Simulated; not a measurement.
# The cluster H5Au4−: structure and electronic state

Aim: characterise the cluster H5Au4− as a singlet: its structure, frontier levels and distribution of charge.

Method: RKS PBE0-D4/def2-TZVPD; program: unnamed code, Gaussian basis.

Levels to be run: a search for the lowest solution at PBE0-D4/def2-SVP; a single point at PBE0-D4/def2-TZVPD.

1 further run of the same task is left out (set aside as unsound or not needed).

## Step 1: The geometry

The singlet was relaxed beforehand with r2SCAN-D4/def2-SVPD. At that level it is the lowest of the isomers that a small search found.

9 atoms, charge -1, spin multiplicity 1.

Atoms are counted from 1 here; the program's logs count them from 0.

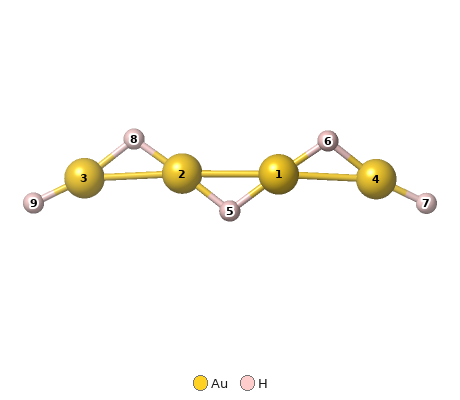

The structure; gold amber, hydrogen pink; atoms are numbered from 1 in the order of the file.

Au takes a core potential in the def2 sets. No spin-orbit coupling is included. The ion is computed in the gas phase, without counter-ions or solvent.

Bonds by kind at the end (by distance):

```
 bond  count  shortest (Å)  longest (Å)
Au–Au      3         2.747        2.778
 Au–H      8         1.604        1.790
```

## Step 2: Searching for the lowest solution, PBE0-D4/def2-SVP

start.molden holds the orbitals of an earlier run on this state, given as this run's starting guess.

File in.yaml:

```yaml
crystal:
  periodic: [false, false, false]
  atoms:
    - {symbol: Au, position_ang: [0.216940, -0.413688, -1.316900]}
    - {symbol: Au, position_ang: [0.070580, 0.590029, 1.236051]}
    - {symbol: Au, position_ang: [-0.023479, 1.450514, 3.875657]}
    - {symbol: Au, position_ang: [-0.157609, -1.455756, -3.865045]}
    - {symbol: H, position_ang: [0.088245, -0.891696, 0.341165]}
    - {symbol: H, position_ang: [0.450586, -0.041095, -2.953194]}
    - {symbol: H, position_ang: [-0.601185, -2.538075, -4.962612]}
    - {symbol: H, position_ang: [0.038155, 2.000964, 2.173535]}
    - {symbol: H, position_ang: [-0.082211, 1.298813, 5.471333]}
basis:
  gaussian: {orbitals: def2-SVP, initial_orbitals: start.molden}
total_charge: -1
hamiltonian: {xc: pbe0, dispersion: d4}
output: {orbitals: {seedname: orbitals}}
```

Started as:

```sh
$ dft run in.yaml --threads 4 --pin off --events-out ev --progress --plain --max-ram 3916MiB
```

What it wrote:

```text
Functional definition: PBE0
  name "PBE0"
  cite "Adamo & Barone, J. Chem. Phys. 110, 6158 (1999) doi:10.1063/1.478522"
  cite "Perdew, Burke & Ernzerhof, Phys. Rev. Lett. 77, 3865 (1996) doi:10.1103/PhysRevLett.77.3865"
  parent pbe
  parameter a = 0.25
  parameter kappa = 0.804
  parameter beta = 0.06672455060314922
  exchange = (1 - a)*pbe_x(kappa = kappa, mu = beta*pi^2/3) + a*exact_x
  correlation = pbe_c(beta = beta)
1738 factors; their error is unknown
mean field evaluation 1: about -14828.3293 eV, gradient 3.9e2 eV
mean field evaluation 2: about -14846.6005 eV, gradient 3.4e1 eV
mean field evaluation 4: about -14858.9482 eV, gradient 1.7e0 eV
mean field evaluation 8: about -14859.4390 eV, gradient 2.7e-4 eV
mean field evaluation 16: about -14858.9672 eV, gradient 1.2e-1 eV
mean field -14859.43895213 eV, -546.0743094014 hartree, gradient 2.7e-5 eV, S^2 0.000000; 1 other end points of the search recorded, 0 dependent functions left out
reference -14859.43899741 eV, -546.0743110653 hartree; 41, 41 occupied and 112, 112 virtual orbitals, 1738 factors
Total energy: -14859.71313777 eV, -546.0843855378 hartree
```

It took 8.5 s on 4 threads of Intel Xeon at 2.50GHz, shared host.

HOMO -3.49 eV, LUMO 1.93 eV.

## Step 3: Single point, PBE0-D4/def2-TZVPD

Changes to in.yaml since step 2:

```diff
@@ -13,5 +13,6 @@
 basis:
-  gaussian: {orbitals: def2-SVP, initial_orbitals: start.molden}
+  gaussian: {orbitals: def2-TZVPD, initial_orbitals: start.molden}
 total_charge: -1
 hamiltonian: {xc: pbe0, dispersion: d4}
+scf: {omitted_lower_state_checks: [starts]}
 output: {orbitals: {seedname: orbitals}}
```

Same command.

What it wrote:

```text
Functional definition: PBE0
  name "PBE0"
  cite "Adamo & Barone, J. Chem. Phys. 110, 6158 (1999) doi:10.1063/1.478522"
  cite "Perdew, Burke & Ernzerhof, Phys. Rev. Lett. 77, 3865 (1996) doi:10.1103/PhysRevLett.77.3865"
  parent pbe
  parameter a = 0.25
  parameter kappa = 0.804
  parameter beta = 0.06672455060314922
  exchange = (1 - a)*pbe_x(kappa = kappa, mu = beta*pi^2/3) + a*exact_x
  correlation = pbe_c(beta = beta)
these checks for a lower state are left out or cut short: starts
1899 factors; their error is unknown
mean field evaluation 1: about -14859.8802 eV, gradient 5.4e1 eV
mean field evaluation 2: about -14860.5823 eV, gradient 1.1e0 eV
mean field evaluation 4: about -14860.7278 eV, gradient 1.3e-1 eV
mean field -14860.72779249 eV, -546.1216734108 hartree, gradient 6.2e-5 eV, S^2 0.000000; 0 other end points of the search recorded, 0 dependent functions left out
reference -14860.72783731 eV, -546.1216750582 hartree; 41, 41 occupied and 176, 176 virtual orbitals, 1899 factors
Total energy: -14861.00197768 eV, -546.1317495306 hartree
Checks for a lower state left out: starts
```

It took 8.6 s on 4 threads of Intel Xeon at 2.50GHz, shared host.

Report: HOMO -3.52 eV, LUMO 1.71 eV.

Mulliken charges, from this run's orbitals:

```
atom  value (e)
 Au1      -0.15
 Au2      -0.16
 Au3      -0.38
 Au4      -0.39
  H5       0.07
  H6       0.06
  H7      -0.05
  H8       0.06
  H9      -0.06
```

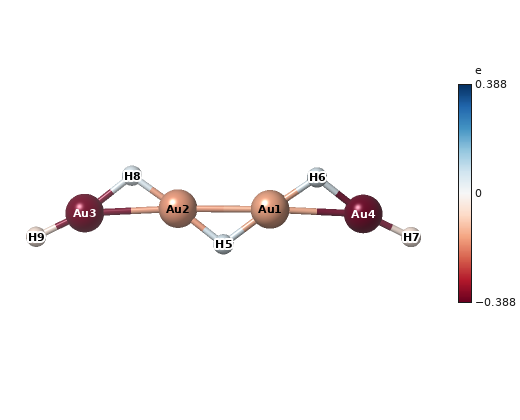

Mulliken charges, from this run's orbitals, as colours on the atoms.

Largest Mayer bond orders: Au4–H7 0.89; Au3–H9 0.88; Au2–H8 0.45; Au1–H6 0.45; Au2–Au3 0.42; Au2–H5 0.42; Au1–Au4 0.41; Au1–H5 0.41; Au4–H6 0.36; Au3–H8 0.35.

The fields below are evaluated on a grid from the run's orbitals.

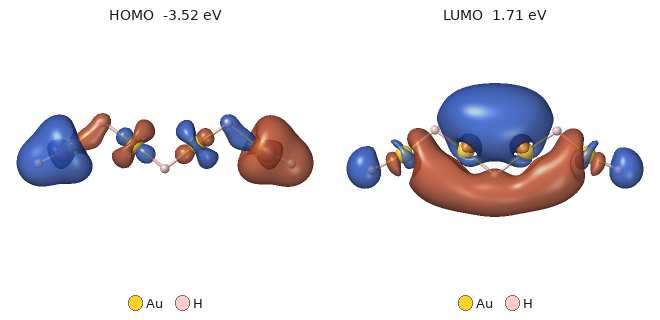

PBE0-D4/def2-TZVPD orbitals near the gap, drawn at the value that encloses 70 % of each; the two colours are the two signs.

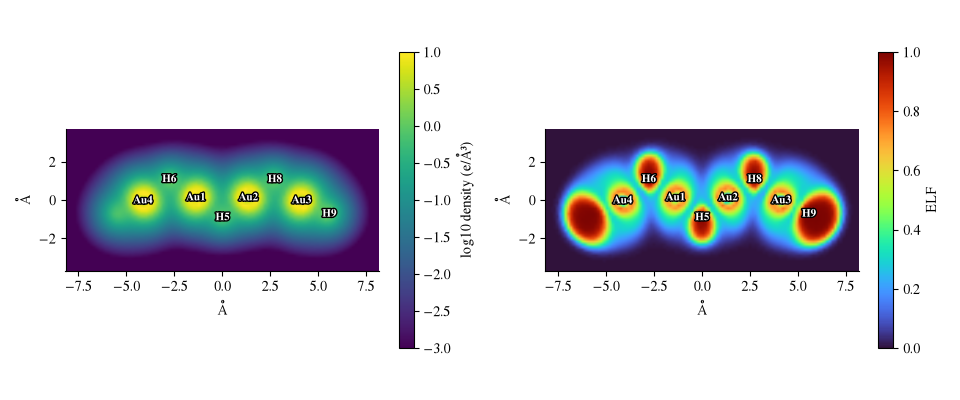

Density (left) and ELF (right) in a plane through or near 8 of the atoms.

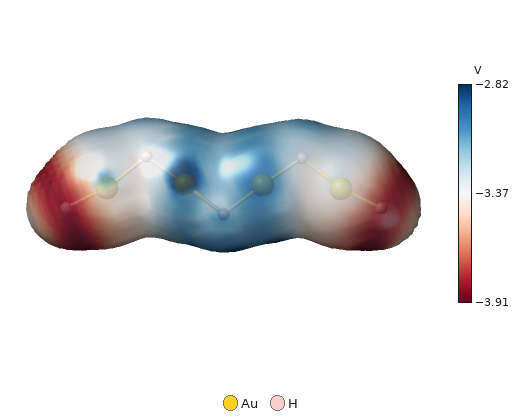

The potential that a unit positive charge feels on the 0.002 e/bohr³ surface, from -3.91 to -2.82 V.

## Step 4: What came out

| quantity | value |
| --- | --- |
| commonest bond, hydrogen aside | Au–Au, 3 of mean length 2.768 Å |
| HOMO, LUMO at PBE0-D4/def2-TZVPD | -3.52, 1.71 eV |

No usable vibrations, so a minimum isn't proven. The HOMO lies nearest to Au3, Au4 about 23 % each; H7, H9 about 17 % each and the LUMO to Au1, Au2 about 22 % each; H5 15 %. Whether this spin is the lowest isn't tested here.
